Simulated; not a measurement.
**Magnetic state of GdSi2Rh2 from several starts**

Aim: find out whether GdSi2Rh2 carries moments, and which collinear order costs least.

Calculated with an electronic-structure code; PBEsol with U = 6 eV on Gd f; plane-wave spin-polarised DFT, collinear, default PAW files, self-consistent single point.

### 1. The structure

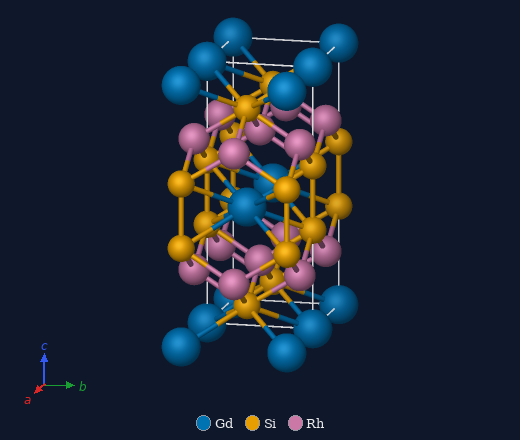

The starting structure, seen slightly off an axis (gadolinium blue, silicon orange, rhodium pink). 2×1×1 cells are drawn. This picture shows the conventional cell, with its axes. Some periodic images of atoms are drawn too.

### 2. Run 1 (ferro +)

A self-consistent run from these starting moments shows which magnetic state they lead to.

All moments start parallel, the simplest order.

The input, input.yaml:

```yaml
crystal:
  lattice:
    - [-2.02712119, 2.02712119, 5.00636848]
    - [2.02712119, -2.02712119, 5.00636848]
    - [2.02712119, 2.02712119, -5.00636848]
  atoms:
    - { symbol: Gd, position: [0.0, 0.0, 0.0], spin: 7.0 }
    - { symbol: Si, position: [0.62313372, 0.62313372, 0.0] }
    - { symbol: Si, position: [0.37686628, 0.37686628, 0.0] }
    - { symbol: Rh, position: [0.75, 0.25, 0.5] }
    - { symbol: Rh, position: [0.25, 0.75, 0.5] }
magnetization:
  spin_polarized: true
kpoints:
  mp_grid: { grid: [12, 12, 12] }
hamiltonian:
  xc: pbesol
  hubbard: { sites: [{ species: Gd, l: f, u_eff: 6.0 }] }
scf:
  occupations: { method: fermi_dirac, width: 0.1 }
  lower_state_search: "off"
checkpoint:
  write: ground.run
  compress: false
  write_wavefunctions: false
  write_every: 100000
```

Command:

```
$ dft run input.yaml --threads 4 --pin off --max-ram 8192MiB --backend cpu --events-out ev --progress --plain --runs-dir out
```

Numbers of over 12 decimals in the logs are rounded to 6 here.

Output:

```text
basis.fft_grid_basis auto: the FFT boxes are laid along the combinations [[1, 0, 1], [0, 1, 1], [0, 0, 1]] of the cell's own vectors, 4.054, 4.054 and 5.769 Å long. The dense box has 30×30×40 points. Along the cell's own vectors, as sized, it would have 40×40×40, 1.78 times as many. Of the 16 symmetry operations that the crystal satisfies within crystal.symmetry.tolerance (time reversal apart; of a slab, those that k [...]
Gd: projections on atomic orbitals take those of the free atom [Kr 4d10] 4f7 5s2 5p6 5d1 6s2, of charge +0.00 (hamiltonian.pseudopotentials.projection_atoms); the dataset's partial waves leave at most 2.5e-4 of an orbital's norm unspanned inside its sphere
Si: projections on atomic orbitals take those of the free atom [Ne] 3s2 3p2, of charge +0.00 (hamiltonian.pseudopotentials.projection_atoms); the dataset's partial waves leave at most 6.1e-8 of an orbital's norm unspanned inside its sphere
Rh: projections on atomic orbitals take those of the free atom [Ar 3d10] 4s2 4p6 4d8 5s1, of charge +0.00 (hamiltonian.pseudopotentials.projection_atoms); the dataset's partial waves leave at most 8.9e-6 of an orbital's norm unspanned inside its sphere
Engine: dft, aarch64-unknown-linux-gnu
Pseudopotentials: kind: paw
Pseudopotential: Gd, paw, valence charge 18, recommended cutoff 420 eV (normal), Gd.paw
Pseudopotential: Si, paw, valence charge 4, recommended cutoff 420 eV (normal), Si.paw
Pseudopotential: Rh, paw, valence charge 17, recommended cutoff 420 eV (normal), Rh.paw
Functional definition: PBEsol
  exchange = pbesol_x
  correlation = pbesol_c
Crystal: 5 atoms, lattice volume = 82.289 Å³
Basis set: ecut = 420 eV, 1629 PW (Γ), FFT grids on a1+a3, a2+a3, a3
Bands: 41, of which v1, the nominal top of the filled ones, is band 30 counted from 1 (29 counted from 0)
Symmetry: 16 space group operations
Space group: I4/mmm (ITA 139), of the structure as read, at distance tolerance 4.3e-5 Å
Magnetic group: BNS 139.531 (UNI 1191), of the structure as read, at distance tolerance 4.3e-5 Å
k-points: 163 of 1728
Non-local potential: Gd, projectors of the file, l = 0: 3, l = 1: 2, l = 2: 2, l = 3: 3
Non-local potential: Si, projectors of the file, l = 0: 2, l = 1: 2, l = 2: 2
Non-local potential: Rh, projectors of the file, l = 0: 3, l = 1: 2, l = 2: 2, l = 3: 1
PAW form: soft (Blöchl's): semilocal exchange-correlation on the pseudo side does not see the compensation charge
PAW frozen core: Gd, regenerated for the run's functional, and the local potential with it (the file was generated under x = pbe(κ = 0.804, μ = 0.219515), c = pbe(β = 0.066725))
PAW frozen core: Si, regenerated for the run's functional, and the local potential with it (the file was generated under x = pbe(κ = 0.804, μ = 0.219515), c = pbe(β = 0.066725))
PAW frozen core: Rh, regenerated for the run's functional, and the local potential with it (the file was generated under x = pbe(κ = 0.804, μ = 0.219515), c = pbe(β = 0.066725))
PAW one-centre angular grid: Gd, 590 points (default); XC on 64 Gauss nodes
PAW one-centre angular grid: Si, 110 points (default); XC on 64 Gauss nodes
PAW one-centre angular grid: Rh, 590 points (default); XC on 64 Gauss nodes
Initial density: superposition of atomic densities (chi_scale 0.1, normalization cell, long waves kept (reshape's long-wave potential 0.00 eV rms))
Starting moments: Σ|m| = 7 μB on 1 of 5 sites
Initial wavefunctions: pseudopotential atomic-orbital guess
Functional: x = pbesol(κ = 0.804, μ = 0.123457), c = pbesol(β = 0.046)
SCF iter   1: F=—  HF=-23157.434091 eV  |F-HF|=—  |Δ(HF+E_count)|=         —  Δρ=2.00e-1 (↑1.81e-1 ↓2.00e-1)  dr2=4.51e1  dr2_m=2.11e1  M=7.521 μB ∫|m|=7.705 μB  β_m=1.00  ethr=3.10e-3  ⟨swp⟩=6.2  Hψ=51524  notcnv=0
preconditioner: auto → Kerker (q_TF=auto, 2.588 Å⁻¹)  [metal: Δε(μ)=0.001 eV  Ē_g=9.500 eV  σ=0.100 eV  W_gap=0.00  n_scr=32 (ndim 8)  ℏωp=26.5 eV  f_vac=0.000  D(μ)=3.09/eV (n_scr^D=32)]
spin=Collinear: Kerker preconditioning applied to the charge; magnetization (m = ρ↑ − ρ↓) channel mixes plain (no charge-response kernel on spin).
SCF iter   2: F=—  HF=-23148.175441 eV  |F-HF|=—  |Δ(HF+E_count)|=    9.26e0  Δρ=3.88e-2 (↑2.99e-2 ↓3.88e-2)  dr2=4.27e0  dr2_m=1.45e-1  M=7.252 μB ∫|m|=7.399 μB  β_m=0.30  ethr=3.10e-3  ⟨swp⟩=3.1  Hψ=30598  notcnv=0  defer=103
SCF iter   3: F=—  HF=-23151.057425 eV  |F-HF|=—  |Δ(HF+E_count)|=    2.88e0  Δρ=1.76e-2 (↑1.23e-2 ↓1.76e-2)  dr2=2.23e-1  dr2_m=7.43e-2  M=7.254 μB ∫|m|=7.351 μB  β_m=0.30  ethr=3.10e-3  ⟨swp⟩=2.1  Hψ=25548  notcnv=0  defer=197
SCF iter   4: F=—  HF=-23152.715049 eV  |F-HF|=—  |Δ(HF+E_count)|=    1.66e0  Δρ=1.03e-2 (↑7.80e-3 ↓1.03e-2)  dr2=7.32e-2  dr2_m=3.67e-2  M=7.247 μB ∫|m|=7.331 μB  β_m=0.30  ethr=3.72e-4  ⟨swp⟩=2.2  Hψ=23374  notcnv=0  defer=207
SCF iter   5: F=—  HF=-23153.456250 eV  |F-HF|=—  |Δ(HF+E_count)|=   7.41e-1  Δρ=5.87e-3 (↑5.87e-3 ↓5.81e-3)  dr2=6.13e-3  dr2_m=2.36e-2  M=7.239 μB ∫|m|=7.318 μB  β_m=0.30  ethr=1.22e-4  ⟨swp⟩=2.1  Hψ=26210  notcnv=0  defer=207
SCF iter   6: F=—  HF=-23153.793053 eV  |F-HF|=—  |Δ(HF+E_count)|=   3.37e-1  Δρ=4.59e-3 (↑4.59e-3 ↓3.32e-3)  dr2=1.32e-3  dr2_m=1.15e-2  M=7.234 μB ∫|m|=7.308 μB  β_m=0.30  ethr=1.02e-5  ⟨swp⟩=2.0  Hψ=24871  notcnv=0  defer=208
Mixer restart at iter 6: flushing history
spin-set hold released at iteration 6 (site moments contracting): the magnetisation degrees of freedom join the quasi-Newton model from the next iteration; the mixer history was flushed
SCF iter   7: F=—  HF=-23153.959195 eV  |F-HF|=—  |Δ(HF+E_count)|=   1.66e-1  Δρ=3.13e-3 (↑3.13e-3 ↓2.09e-3)  dr2=8.95e-4  dr2_m=4.93e-3  M=7.228 μB ∫|m|=7.300 μB  β_m=0.65  ethr=2.20e-6  ⟨swp⟩=2.0  Hψ=23179  notcnv=0  defer=208
SCF iter   8: F=—  HF=-23154.123329 eV  |F-HF|=—  |Δ(HF+E_count)|=   1.64e-1  Δρ=6.38e-4 (↑6.38e-4 ↓3.87e-4)  dr2=3.73e-4  dr2_m=1.55e-4  M=7.214 μB ∫|m|=7.277 μB  β_m=0.66  ethr=1.49e-6  ⟨swp⟩=2.4  Hψ=25811  notcnv=0  defer=208
SCF iter   9: F=—  HF=-23154.123298 eV  |F-HF|=—  |Δ(HF+E_count)|=   3.08e-5  Δρ=2.32e-4 (↑1.66e-4 ↓2.32e-4)  dr2=1.11e-4  dr2_m=1.43e-5  M=7.213 μB ∫|m|=7.275 μB  β_m=0.66  ethr=6.22e-7  ⟨swp⟩=2.0  Hψ=21469  notcnv=0  defer=208
SCF iter  10: F=—  HF=-23154.123294 eV  |F-HF|=—  |Δ(HF+E_count)|=   4.84e-6  Δρ=8.71e-5 (↑8.71e-5 ↓7.30e-5)  dr2=1.52e-5  dr2_m=3.31e-6  M=7.213 μB ∫|m|=7.275 μB  β_m=0.83  ethr=1.84e-7  ⟨swp⟩=2.3  Hψ=19968  notcnv=0  defer=208
SCF iter  11: F=—  HF=-23154.123293 eV  |F-HF|=—  |Δ(HF+E_count)|=   1.79e-7  Δρ=3.89e-5 (↑3.89e-5 ↓3.17e-5)  dr2=4.25e-6  dr2_m=5.09e-7  M=7.213 μB ∫|m|=7.274 μB  β_m=0.85  ethr=2.53e-8  ⟨swp⟩=2.2  Hψ=18737  notcnv=0  defer=210
SCF iter  12: F=—  HF=-23154.123293 eV  |F-HF|=—  |Δ(HF+E_count)|=   5.09e-7  Δρ=1.40e-5 (↑1.40e-5 ↓1.21e-5)  dr2=6.97e-7  dr2_m=7.10e-9  M=7.213 μB ∫|m|=7.274 μB  β_m=0.78  ethr=7.08e-9  ⟨swp⟩=2.0  Hψ=20078  notcnv=0  defer=210
iter 13 met the thresholds in force, and the SCF goes on: an eigenvalue changes by 0.71 meV, over its tolerance of 0.50 meV (output.eigenvalues, Limitations)
SCF iter  13: F=-23154.123293 eV  HF=-23154.123293 eV  |F-HF|=5.05e-8  |Δ(HF+E_count)|=   2.89e-7  Δρ=3.62e-6 (↑3.03e-6 ↓3.62e-6)  dr2=6.82e-8  dr2_m=5.29e-10  M=7.213 μB ∫|m|=7.274 μB  β_m=0.89  ethr=1.67e-10  ⟨swp⟩=1.9  Hψ=36079  notcnv=0
SCF iter  14: F=-23154.123293 eV  HF=-23154.123293 eV  |F-HF|=1.74e-9  |Δ(HF+E_count)|=   1.77e-8  Δρ=5.12e-7 (↑5.12e-7 ↓5.02e-7)  dr2=2.36e-9  dr2_m=1.29e-11  M=7.213 μB ∫|m|=7.274 μB  ethr=1.14e-10  ⟨swp⟩=1.2  Hψ=33963  notcnv=0
SCF 1 converged in 14 iterations: F = -23154.123293 eV  dr2 = 2.36e-9
  greatest PAW one-centre occupation: 1.000 electrons in one spin orbital (limit 2), on the Rh atom at site 4 (counted from 0), in its partial waves of l = 0
SCF converged after 14 iterations
an eigenvalue changed by more than its tolerance at an iteration that met the thresholds in force, so the SCF went on 1 time: the last check found none over its tolerance
Magnetization: 7.2126 μB (33.6063 up, 26.3937 down)
Absolute magnetization: 7.2735 μB (∫|ρ↑−ρ↓|, with the PAW one-centre terms)
Spin contamination: 0.0564 ħ² per cell (⟨S²⟩ above its minimum at these occupations)
Per-site moments (μB) at R_I (Å): [(7.086214, 1.287271), (-0.00532463, 0.986800), (-0.00532463, 0.986800), (0.00249733, 0.986800), (0.00249733, 0.986800)]
Free energy (F): -23154.123293 eV
Harris-Foulkes:  -23154.123293 eV  (|F-HF|=1.74e-9)
Internal energy: -23154.050953 eV  (E = F + TS)
E sigma→0 (E₀):  -23154.087123 eV
Entropy (-TS):   -0.072339 eV (-14.468 meV/atom)
Fermi energy:    16.005216 eV
--- Per-component energies (eV) ---
  E_band       = -298.643347
  E_kinetic    = 1643.028231
  E_local      = -6489.235806  (includes V_loc(G=0)·N_el)
  E_nonlocal   = 1049.963230
  E_hartree    = 2540.661198
  E_xc         = -788.703337
  E_vxc        = -910.476080  (∫ρ·V_xc dr)
  E_hubbard    = 0.082781  (on-site DFT+U / exact-exchange correction)
  E_vhub       = -20.892071  (the Hubbard potential's part of the band-sum identity)
  E_paw        = -14390.862059  (= ΣΔE_a)
  E_vpaw       = -652.355136  (= ΣTr[D̂ρ^β])
  E_aug_tail   = 0.001728  (compensation charges beyond the density's cutoff)
  E_ewald      = -6720.263611
  E_core_change = 1.276692  (= ΣΔE_core)
  E_smearing   = -0.072339  (= −TS)
  E_closure    = 0.000000  (closes the sum)
  Σ components = -23154.123293   (vs F -23154.123293, Δ=0.00e0)
Occupation matrices written to <dir>
```

Wall time 27 s (4 threads of Arm Neoverse V2, shared host); peak memory 1.1 GiB.

Site moment by atom:

| atom | site moment (μB) |
| --- | --- |
| Gd1 | 7.09 |
| Si2 | -0.01 |
| Si3 | -0.01 |
| Rh4 | 0.00 |
| Rh5 | 0.00 |

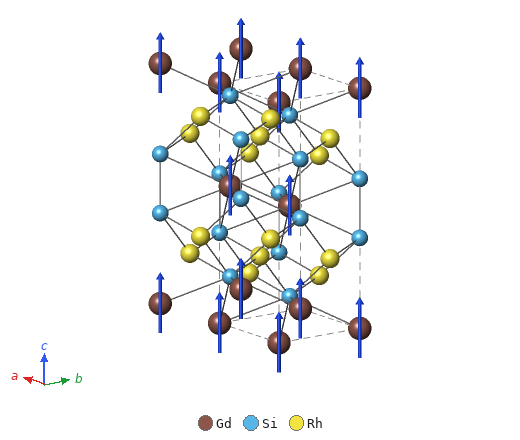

Site moment as arrows, the longest 7.09 μB. Up and down stand for the sign. Arrows give size and sign along the axis of quantisation, drawn up and down the page. 2×1×1 conventional cells are drawn. Some periodic images of atoms are drawn too.

The run ends ferromagnetic, with moments up to 7.09 μB.

### 3. Run 2 (antiferro q=(1/2,1/2,1/2) +−)

Wavevectors q are in fractions of the reciprocal vectors of the first cell as typed.

Now an order with opposed moments, at the same cutoff and smearing.

This order needs a doubled cell of 10 atoms.

input.yaml, the sections that differ from step 2:

```yaml
crystal:
  lattice:
    - [-4.05424238, 4.05424238, 10.01273696]
    - [0.0, 0.0, 10.01273696]
    - [0.0, 4.05424238, 0.0]
  atoms:
    - { symbol: Gd, position: [0.0, 0.0, 0.0], spin: 7.0 }
    - { symbol: Gd, position: [0.5, 0.0, 0.0], spin: -7.0 }
    - { symbol: Si, position: [0.0, 0.62313372, 0.0] }
    - { symbol: Si, position: [0.5, 0.62313372, 0.0] }
    - { symbol: Si, position: [0.0, 0.37686628, 0.0] }
    - { symbol: Si, position: [0.5, 0.37686628, 0.0] }
    - { symbol: Rh, position: [0.0, 0.25, 0.5] }
    - { symbol: Rh, position: [0.5, 0.25, 0.5] }
    - { symbol: Rh, position: [0.5, 0.75, 0.5] }
    - { symbol: Rh, position: [0.0, 0.75, 0.5] }
kpoints:
  mp_grid: { grid: [6, 12, 12] }
# magnetization, hamiltonian, scf, checkpoint: as in step 2
```

Output:

```text
[...]
Crystal: 10 atoms, lattice volume = 164.578 Å³
Basis set: ecut = 420 eV, 3249 PW (Γ), FFT grids on a1−a2−a3, a2, a3
Bands: 81, of which v1, the nominal top of the filled ones, is band 60 counted from 1 (59 counted from 0)
Symmetry: 16 space group operations
[...]
k-points: 100 of 864
[...]
Starting moments: Σ|m| = 14 μB on 2 of 10 sites
Starting magnetic order: antiferromagnet; a translation exchanges its spin sublattices: spin-degenerate at every k-point
[...]
SCF iter   1: F=—  HF=-46314.973893 eV  |F-HF|=—  |Δ(HF+E_count)|=         —  Δρ=1.91e-1 (↑1.91e-1 ↓1.91e-1)  dr2=9.11e1  dr2_m=4.20e1  M=0.000 μB ∫|m|=15.858 μB  β_m=1.00  ethr=3.10e-3  ⟨swp⟩=6.3  Hψ=31590  notcnv=0  defer=31
[...]
SCF iter  14: F=-46308.265378 eV  HF=-46308.265378 eV  |F-HF|=5.44e-9  |Δ(HF+E_count)|=   3.54e-8  Δρ=5.76e-7 (↑5.76e-7 ↓5.76e-7)  dr2=6.78e-9  dr2_m=2.50e-11  M=0.000 μB ∫|m|=14.796 μB  ethr=8.33e-11  ⟨swp⟩=2.7  Hψ=14970  notcnv=0
SCF 1 converged in 14 iterations: F = -46308.265378 eV  dr2 = 6.78e-9
[...]
SCF converged after 14 iterations
Magnetization: 0.0000 μB (60.0000 up, 60.0000 down)
Absolute magnetization: 14.7967 μB (∫|ρ↑−ρ↓|, with the PAW one-centre terms)
[...]
Per-site moments (μB) at R_I (Å): [(7.108461, 1.287271), (-7.108461, 1.287271), (0.00211273, 0.986800), (-0.00211273, 0.986800), (0.00211273, 0.986800), (-0.00211273, 0.986800), (-1.4207177745177973e-16, 0.986800), (4.145252188920458e-17, 0.986800), (-2.864432493553549e-17, 0.986800), (-1.9573639685802318e-16, 0.986800)]
Free energy (F): -46308.265378 eV
[...]
Internal energy: -46308.128369 eV  (E = F + TS)
E sigma→0 (E₀):  -46308.196874 eV
Entropy (-TS):   -0.137010 eV (-13.701 meV/atom)
Fermi energy:    15.999778 eV
[...]
Occupation matrices written to <dir>
```

It took 31 s on 4 threads; peak memory 2.2 GiB.

Site moment by atom:

| atom | site moment (μB) |
| --- | --- |
| Gd1 | 7.11 |
| Gd2 | -7.11 |
| Si3 | 0.00 |
| Si4 | 0.00 |
| Si5 | 0.00 |
| Si6 | 0.00 |
| Rh7 | 0.00 |
| Rh8 | 0.00 |
| Rh9 | 0.00 |
| Rh10 | 0.00 |

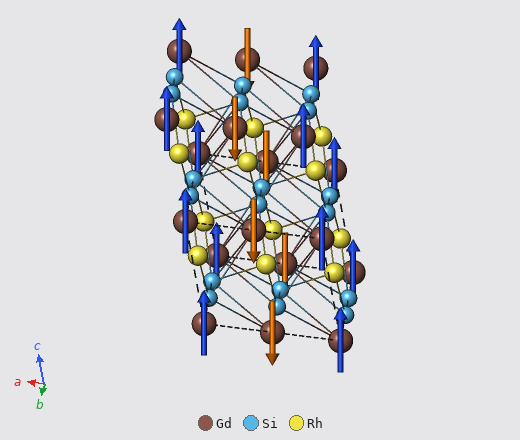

Site moment as arrows, the longest 7.11 μB. Up and down stand for the sign. Arrows give size and sign along the axis of quantisation, drawn up and down the page. The two directions have two colours. Bonds to atoms that aren't drawn are left out. 1×1×2 cells are drawn. Some periodic images of atoms are drawn too.

The run ends antiferromagnetic, with moments up to 7.11 μB, 1.88 meV an atom below the first run in free energy.

[end of part 1 of 2]

[Logs and program files are shortened in this print: banners, set-up blocks, solver, clock and traceback lines can be left out without a mark of their own.]

[Logs are printed without paths, hosts, clocks, repeated set-up lines and the standing remarks that a program may print on its own settings, such as how far it seeks lower states.]

[Hosts, paths, dates, database ids (printed as entryN), source tags and the programs' standing remarks are cut or masked in the printed files.]

[Where a cell is said to come from a database of computed structures, the database is the Materials Project.]
